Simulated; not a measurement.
**Ti: a trigonal deformation path**

This session takes Ti and sets out to follow a trigonal deformation at fixed volume.

Method: DFT r2SCAN, scalar-relativistic, plane waves, PAW.

5 further runs of the same task are left out: 2 that didn't finish, 3 set aside as unsound or not needed.

## Step 1: The structure to begin with

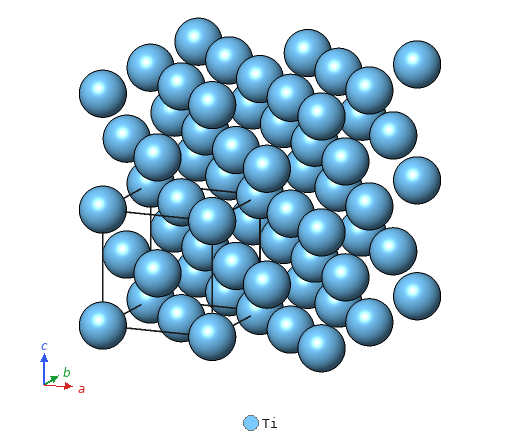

The starting structure, seen slightly off an axis (titanium blue). 2×2×2 cells are drawn. Atoms on the faces are drawn again on the opposite ones. The cell drawn here is the conventional one.

Coordinates:

```
CELL_PARAMETERS angstrom
0.00000 2.05515 2.05515
2.05515 0.00000 2.05515
2.05515 2.05515 0.00000
ATOMIC_POSITIONS crystal
Ti 0.00000 0.00000 0.00000
```

This cell was relaxed beforehand with the same method: volume 17.36 Å³/atom, gap on the mesh none (metal).

## Step 2: The reference: the undisturbed cell on the scan's mesh

The input, input.yaml:

```yaml
crystal:
  lattice:
    - [0.0, 2.0551516146, 2.0551516146]
    - [2.0551516146, 0.0, 2.0551516146]
    - [2.0551516146, 2.0551516146, 0.0]
  atoms:
    - { symbol: Ti, position: [0.0, 0.0, 0.0] }
basis:
  ecutwfc: 500
kpoints:
  mp_grid: { grid: [28, 28, 28] }
hamiltonian:
  xc: r2scan
scf:
  occupations: { method: gaussian, width: 0.15 }
output:
  forces: true
  stress: true
  eigenvalues: true
```

Launch:

```sh
$ dft run input.yaml --threads 1 --pin off --max-ram 2560MiB --backend cpu --events-out ev --progress --plain --runs-dir out
```

Output, shortened:

```text
Warning: RAYON_NUM_THREADS=1 ignored (pool sized by the plan → 1); use --threads N
[...]
Pseudopotentials: kind: paw
Pseudopotential: Ti, paw, valence charge 12, recommended cutoff 500 eV (meta_gga), Ti.paw
Functional definition: r2SCAN
[...]
Crystal: 1 atoms, lattice volume = 17.360 Å³
Basis set: ecut = 500 eV, 459 PW (Γ), exchange–correlation on 96×96×96 points (64 copies of the dense FFT grid, shifted against one another)
Bands: 10, of which v1, the nominal top of the filled ones, is band 6 counted from 1 (5 counted from 0)
Symmetry: 48 space group operations
Space group: Fm-3m (ITA 225), of the structure as read, at distance tolerance 2.6e-5 Å
k-points: 624 of 21952
[...]
SCF iter   1: F=—  HF=-2504.289842 eV  |F-HF|=—  |Δ(HF+E_count)|=         —  Δρ=1.57e-2  dr2=3.96e-2  dr2_τ=8.03e-3  ethr=1.77e-3  ⟨swp⟩=4.4  Hψ=33252  notcnv=0
[...]
SCF iter   6: F=-2504.307461 eV  HF=-2504.307461 eV  |F-HF|=7.97e-9  |Δ(HF+E_count)|=   1.22e-7  Δρ=6.43e-6  dr2=5.02e-9  dr2_τ=7.47e-10  ethr=6.59e-10  ⟨swp⟩=2.1  Hψ=22662  notcnv=0
[...]
SCF converged after 6 iterations
Free energy (F): -2504.307461 eV
[...]
E sigma→0 (E₀):  -2504.298676 eV
Entropy (-TS):   -0.017569 eV (-17.569 meV/atom)
Fermi energy:    13.253060 eV
[...]
--- Forces (eV/Å), atoms counted from 1 ---
  atom   1  Ti    -0.00000000    -0.00000000    -0.00000000
[...]
--- Stress (GPa, compression-positive) ---
        0.037631      -0.000000      -0.000000
        0.000000       0.037631       0.000000
        0.000000       0.000000       0.037631
  P = ⅓ Tr σ = 0.0376 GPa (0.376 kbar)
--- Band table (eV; the first three rows and the last of 624) ---
  k-point 0: bands = ["-45.8141", "-20.6062", "-20.6062", "-20.6062", "6.7550", "14.2498", "14.2498", "14.2498", "16.0525", "16.0525"]
[...]
```

Wall time 15 s (1 thread of Intel Xeon Platinum 8175M at 2.50GHz (Skylake/Cascade Lake), shared host); peak memory 0.54 GiB.

The reference gives a free energy of -2504.3075 eV, pressure 0.04 GPa, largest force 0.000 eV/Å and gap on the mesh none (metal).

## Step 3: Next: a trigonal deformation path

At fixed volume and fractional coordinates, lengths along (0.577, 0.577, 0.577) are scaled against those across it; ρ is that ratio over its starting value.

## Step 4: Point ρ = 0.500

Edit input.yaml of step 2 so:

```diff
@@ -2,5 +2,5 @@
   lattice:
-    - [0.0, 2.0551516146, 2.0551516146]
-    - [2.0551516146, 0.0, 2.0551516146]
-    - [2.0551516146, 2.0551516146, 0.0]
+    - [-0.8631095933, 1.7262191866, 1.7262191866]
+    - [1.7262191866, -0.8631095933, 1.7262191866]
+    - [1.7262191866, 1.7262191866, -0.8631095933]
   atoms:
```

Launch:

```sh
$ dft run input.yaml --threads 1 --pin off --max-ram 2560MiB --backend cpu --events-out ev --progress --plain --runs-dir out
```

Output, shortened:

```text
Warning: RAYON_NUM_THREADS=1 ignored (pool sized by the plan → 1); use --threads N
[...]
[... 3 set-up lines as earlier in the session ...]
[...]
Crystal: 1 atoms, lattice volume = 17.360 Å³
Basis set: ecut = 500 eV, 461 PW (Γ), exchange–correlation on 80×80×80 points (64 copies of the dense FFT grid, shifted against one another)
Bands: 10, of which v1, the nominal top of the filled ones, is band 6 counted from 1 (5 counted from 0)
[... 1 set-up line as earlier in the session ...]
Space group: Pm-3m (ITA 221), of the structure as read, at distance tolerance 2.6e-5 Å
k-points: 680 of 21952
[...]
SCF iter   1: F=—  HF=-2503.407957 eV  |F-HF|=—  |Δ(HF+E_count)|=         —  Δρ=9.68e-3  dr2=5.36e-3  dr2_τ=1.58e-2  ethr=1.77e-3  ⟨swp⟩=4.9  Hψ=39298  notcnv=0
[...]
SCF iter   6: F=-2503.457512 eV  HF=-2503.457512 eV  |F-HF|=2.02e-9  |Δ(HF+E_count)|=   5.69e-7  Δρ=3.74e-6  dr2=1.85e-9  dr2_τ=1.51e-10  ethr=8.33e-10  ⟨swp⟩=5.0  Hψ=32053  notcnv=0
[...]
SCF converged after 6 iterations
Free energy (F): -2503.457512 eV
[...]
E sigma→0 (E₀):  -2503.447037 eV
Entropy (-TS):   -0.020949 eV (-20.949 meV/atom)
Fermi energy:    13.219446 eV
[...]
--- Forces (eV/Å), atoms counted from 1 ---
  atom   1  Ti     0.00000000     0.00000000     0.00000000
[...]
--- Stress (GPa, compression-positive) ---
        3.718672       0.000000      -0.000000
        0.000000       3.718672      -0.000000
       -0.000000      -0.000000       3.718672
  P = ⅓ Tr σ = 3.7187 GPa (37.187 kbar)
--- Band table (eV; the first three rows and the last of 680) ---
  k-point 0: bands = ["-45.6288", "-20.2704", "-20.2704", "-20.2704", "7.0049", "11.7035", "11.7035", "17.7078", "17.7078", "17.7078"]
[...]
```

It took 18 s on 1 thread of Intel Xeon Platinum 8175M at 2.50GHz (Skylake/Cascade Lake), shared host; peak memory 0.53 GiB.

## Step 5: Changed: occupations.method cold, dr2_threshold 1.0e-06

Edit input.yaml of step 4 so:

```diff
@@ -14,6 +14,7 @@
 scf:
-  occupations: { method: gaussian, width: 0.15 }
+  occupations: { method: cold, width: 0.15 }
+  convergence: { dr2_threshold: 1.0e-06 }
 output:
   forces: true
+  eigenvalues: true
   stress: true
-  eigenvalues: true
```

Launch:

```sh
$ dft run input.yaml --threads 1 --pin off --max-ram 2560MiB --backend cpu --events-out ev --progress --plain --runs-dir out
```

Output, shortened:

```text
Warning: scf.convergence.dr2_threshold = 1e-6 eV is looser than this run's default, which is 1e-7 eV or tighter. The error in the forces grows as the threshold's square root, so leave the key out unless less accurate forces are enough
Warning: output.stress: scf.convergence.dr2_threshold = 1e-6 eV is looser than the 1e-10 eV advised for a printed stress (1e-10 eV for each atom of the cell: 1). What an SCF threshold leaves in a stress goes as its square root, and in the free energy as the threshold itself, and one [...]
Warning: RAYON_NUM_THREADS=1 ignored (pool sized by the plan → 1); use --threads N
[...]
[... 3 set-up lines as earlier in the session ...]
[...]
Crystal: 1 atoms, lattice volume = 17.360 Å³
Basis set: ecut = 500 eV, 461 PW (Γ), exchange–correlation on 80×80×80 points (64 copies of the dense FFT grid, shifted against one another)
Bands: 10, of which v1, the nominal top of the filled ones, is band 6 counted from 1 (5 counted from 0)
[... 2 set-up lines as earlier in the session ...]
k-points: 680 of 21952
[...]
SCF iter   1: F=—  HF=-2503.396833 eV  |F-HF|=—  |Δ(HF+E_count)|=         —  Δρ=9.80e-3  dr2=5.52e-3  dr2_τ=1.58e-2  ethr=1.77e-3  ⟨swp⟩=4.9  Hψ=39298  notcnv=0
[...]
SCF iter   5: F=-2503.446397 eV  HF=-2503.446397 eV  |F-HF|=4.22e-7  |Δ(HF+E_count)|=   6.09e-6  S|Δr|=    0.00e0  Δρ=6.28e-5  dr2=3.29e-7  dr2_τ=2.10e-8  ethr=8.33e-9  ⟨swp⟩=5.7  Hψ=32000  notcnv=0
[...]
SCF converged after 5 iterations
Stability not checked: this state was not tested for a lower state beside it, because cold or Methfessel-Paxton smearing, or corrected tetrahedra, fill the levels in a way that the test cannot read (fill_not_monotonic; see scf.lower_state_search)
Free energy (F): -2503.446397 eV
[...]
E sigma→0 (E₀):  -2503.446558 eV
Entropy (-TS):   0.000482 eV (0.482 meV/atom)
Fermi energy:    13.215372 eV
[...]
--- Forces (eV/Å), atoms counted from 1 ---
  atom   1  Ti     0.00000000     0.00000000    -0.00000000
[...]
--- Stress (GPa, compression-positive) ---
        3.620847       0.000000       0.000000
        0.000000       3.620847      -0.000000
       -0.000000       0.000000       3.620847
  P = ⅓ Tr σ = 3.6208 GPa (36.208 kbar)
--- Band table (eV; the first three rows and the last of 680) ---
  k-point 0: bands = ["-45.6300", "-20.2714", "-20.2714", "-20.2714", "7.0049", "11.7026", "11.7026", "17.7071", "17.7071", "17.7071"]
[...]
```

Run time: 18 s. Hardware: 1 thread of Intel Xeon Platinum 8175M at 2.50GHz (Skylake/Cascade Lake), shared host; peak memory 0.53 GiB.

```tsv
run	ending	energy change	pressure (GPa)	gap (eV)	force (eV/Å)	cycles	time
step 4	converged	0	3.7	0.00	0.00	6	18 s
variant	converged	+0.5 meV/atom (σ→0)	3.6	0.00	0.00	5	18 s
```

Changing the smearing and convergence setting hardly moves the energy: +0.5 meV/atom. Cost: 5 SCF cycles against 6.

## Step 6: At ρ = 2.000

Edit input.yaml of step 4 so:

```diff
@@ -2,5 +2,5 @@
   lattice:
-    - [-0.8631095933, 1.7262191866, 1.7262191866]
-    - [1.7262191866, -0.8631095933, 1.7262191866]
-    - [1.7262191866, 1.7262191866, -0.8631095933]
+    - [1.087449945, 2.7186248625, 2.7186248625]
+    - [2.7186248625, 1.087449945, 2.7186248625]
+    - [2.7186248625, 2.7186248625, 1.087449945]
   atoms:
```

Launch:

```sh
$ dft run input.yaml --threads 1 --pin off --max-ram 2560MiB --backend cpu --events-out ev --progress --plain --runs-dir out
```

Output, shortened:

```text
Warning: RAYON_NUM_THREADS=1 ignored (pool sized by the plan → 1); use --threads N
[...]
[... 3 set-up lines as earlier in the session ...]
[...]
Crystal: 1 atoms, lattice volume = 17.360 Å³
Basis set: ecut = 500 eV, 457 PW (Γ), FFT grids on a1−a3, a2−a3, a3, exchange–correlation on 72×72×120 points (64 copies of the dense FFT grid, shifted against one another)
Bands: 10, of which v1, the nominal top of the filled ones, is band 6 counted from 1 (5 counted from 0)
Symmetry: 12 space group operations
Space group: R-3m (ITA 166), of the structure as read, at distance tolerance 2.6e-5 Å
k-points: 2045 of 21952
[...]
SCF iter   1: F=—  HF=-2502.390446 eV  |F-HF|=—  |Δ(HF+E_count)|=         —  Δρ=1.69e-2  dr2=2.90e-2  dr2_τ=5.13e-2  ethr=1.77e-3  ⟨swp⟩=4.9  Hψ=120280  notcnv=0
[...]
SCF iter   6: F=-2502.479168 eV  HF=-2502.479168 eV  |F-HF|=1.19e-8  |Δ(HF+E_count)|=   7.90e-8  Δρ=1.01e-5  dr2=1.05e-8  dr2_τ=9.94e-10  ethr=8.33e-10  ⟨swp⟩=5.9  Hψ=100915  notcnv=0
[...]
SCF converged after 6 iterations
Free energy (F): -2502.479168 eV
[...]
E sigma→0 (E₀):  -2502.476933 eV
Entropy (-TS):   -0.004470 eV (-4.470 meV/atom)
Fermi energy:    12.822914 eV
[...]
--- Forces (eV/Å), atoms counted from 1 ---
  atom   1  Ti     0.00000000     0.00000000    -0.00000000
[...]
--- Stress (GPa, compression-positive) ---
       23.701797     -24.615006     -24.615006
      -24.615006      23.701797     -24.615006
      -24.615006     -24.615006      23.701797
  P = ⅓ Tr σ = 23.7018 GPa (237.018 kbar)
--- Band table (eV; the first three rows and the last of 2045) ---
  k-point 0: bands = ["-46.1098", "-21.0658", "-19.2125", "-19.2125", "7.6841", "10.7882", "14.3928", "14.3928", "18.3156", "18.3156"]
[...]
```

Run time: 51 s. Hardware: 1 thread of Intel Xeon Platinum 8175M at 2.50GHz (Skylake/Cascade Lake), shared host; peak memory 0.8 GiB.

## Step 7: ρ = 0.710

Edit input.yaml of step 6 so:

```diff
@@ -2,5 +2,5 @@
   lattice:
-    - [1.087449945, 2.7186248625, 2.7186248625]
-    - [2.7186248625, 1.087449945, 2.7186248625]
-    - [2.7186248625, 2.7186248625, 1.087449945]
+    - [-0.4453804563, 1.8583115589, 1.8583115589]
+    - [1.8583115589, -0.4453804563, 1.8583115589]
+    - [1.8583115589, 1.8583115589, -0.4453804563]
   atoms:
```

Launch:

```sh
$ dft run input.yaml --threads 1 --pin off --max-ram 2560MiB --backend cpu --events-out ev --progress --plain --runs-dir out
```

Output, shortened:

```text
Warning: RAYON_NUM_THREADS=1 ignored (pool sized by the plan → 1); use --threads N
[...]
[... 3 set-up lines as earlier in the session ...]
[...]
Crystal: 1 atoms, lattice volume = 17.360 Å³
Basis set: ecut = 500 eV, 439 PW (Γ), exchange–correlation on 80×80×80 points (64 copies of the dense FFT grid, shifted against one another)
Bands: 10, of which v1, the nominal top of the filled ones, is band 6 counted from 1 (5 counted from 0)
[... 2 set-up lines as earlier in the session ...]
k-points: 2045 of 21952
[...]
SCF iter   1: F=—  HF=-2503.854075 eV  |F-HF|=—  |Δ(HF+E_count)|=         —  Δρ=1.23e-2  dr2=2.07e-2  dr2_τ=1.12e-2  ethr=1.77e-3  ⟨swp⟩=4.6  Hψ=113988  notcnv=0
[...]
SCF iter   6: F=-2503.885097 eV  HF=-2503.885097 eV  |F-HF|=1.58e-9  |Δ(HF+E_count)|=   8.04e-7  Δρ=1.87e-5  dr2=3.67e-8  dr2_τ=1.65e-9  ethr=8.33e-10  ⟨swp⟩=5.1  Hψ=95815  notcnv=0
[...]
SCF converged after 6 iterations
Free energy (F): -2503.885097 eV
[...]
E sigma→0 (E₀):  -2503.873985 eV
Entropy (-TS):   -0.022223 eV (-22.223 meV/atom)
Fermi energy:    13.081745 eV
[...]
--- Forces (eV/Å), atoms counted from 1 ---
  atom   1  Ti     0.00000000     0.00000000     0.00000000
[...]
--- Stress (GPa, compression-positive) ---
        1.170924       8.248525       8.248525
        8.248525       1.170924       8.248525
        8.248525       8.248525       1.170924
  P = ⅓ Tr σ = 1.1709 GPa (11.709 kbar)
--- Band table (eV; the first three rows and the last of 2045) ---
  k-point 0: bands = ["-45.7133", "-20.5019", "-20.5019", "-20.2785", "6.8853", "12.6015", "12.6015", "16.6834", "16.8536", "16.8536"]
[...]
```

It took 52 s on 1 thread of Intel Xeon Platinum 8175M at 2.50GHz (Skylake/Cascade Lake), shared host; peak memory 0.83 GiB.

## Step 8: The scan collected

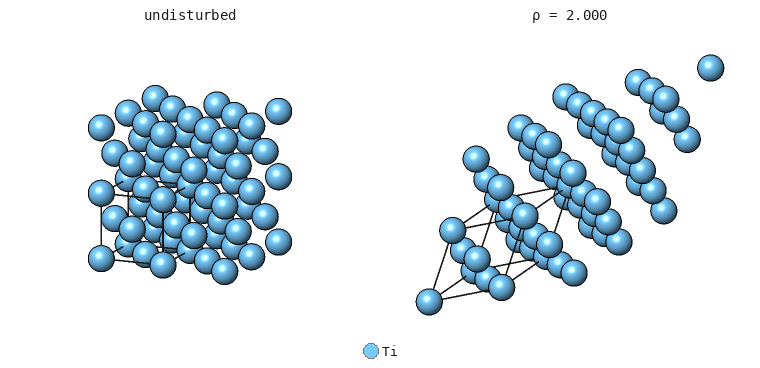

The undisturbed cell and the costliest point of the scan, at one scale, with neighbouring cells.

The scan, with free energies counted from the undisturbed cell:

```tsv
ρ	ΔE (meV/atom)	pressure (GPa)	space group
0.500	849.9	3.7	Pm-3m
0.710	422.4	1.2	R-3m
1.000	0.0	0.0	Fm-3m
2.000	1828.3	23.7	R-3m
```

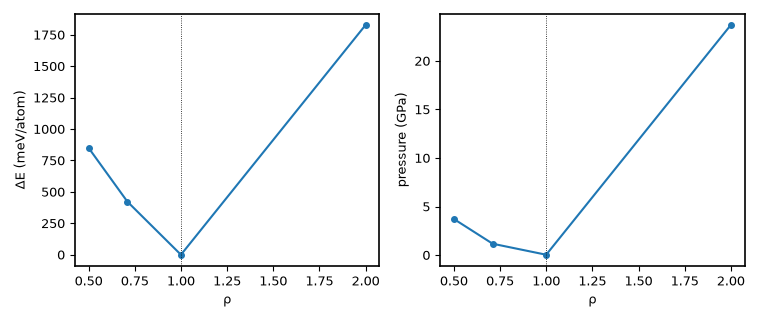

ΔE and pressure along the scan.

## Step 9: Outcome

| quantity | value |
| --- | --- |
| highest point | 1828.3 meV/atom at ρ = 2.000 |
| step 5, run with occupations.method cold, dr2_threshold 1.0e-06 (against step 4) | +0.5 meV/atom |

In words: The undisturbed cell stays the lowest of the sampled points. No sampled point inside the path is a dip, apart from those named. At ρ = 0.500 the cell takes another symmetry, Pm-3m, 849.9 meV/atom from the start at this fixed volume.
